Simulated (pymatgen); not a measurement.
# Sr₃AlO₄F: powder lines when the lattice is scaled

Sr₃AlO₄F (space group I4/mcm, No. 140), a = 6.836 Å and c = 11.263 Å (computed by DFT). Kinematic patterns for Co Kα radiation (1.7903 Å), computed for this cell and for copies with all axes scaled by −2.0 % and +2.0 %.

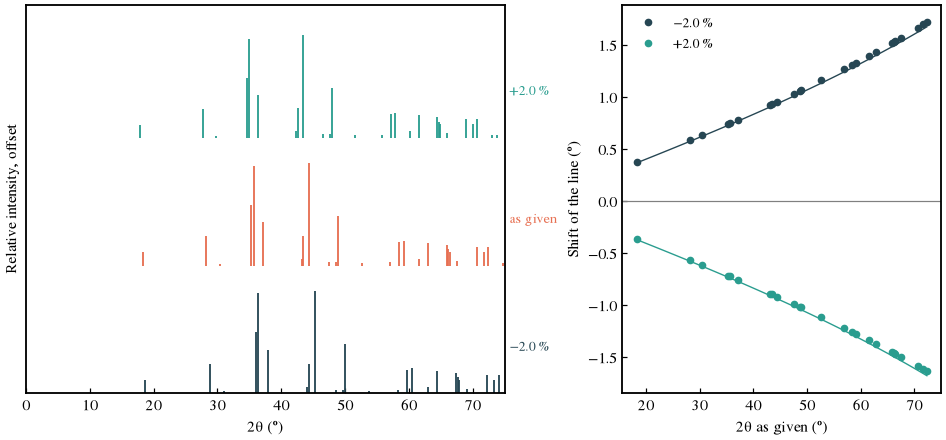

When every axis shrinks by 2.0 %, (002) at 18.29° moves by 0.38° and (413) at 72.34° by 1.72°. Differentiating Bragg's law gives Δ(2θ) = −2 tan θ · Δd/d (the curves on the right), so the same strain shifts lines at high angles most. That's why lattice constants are best taken from them. Whether Sr₃AlO₄F takes this structure at room conditions isn't tested here.

Wall times of the underlying runs (pymatgen, X-ray powder pattern, Sr3AlO4F): 3 runs, 1.1 to 1.2 s each, on 1 thread of AMD EPYC 9R45 (Zen 5), shared host.
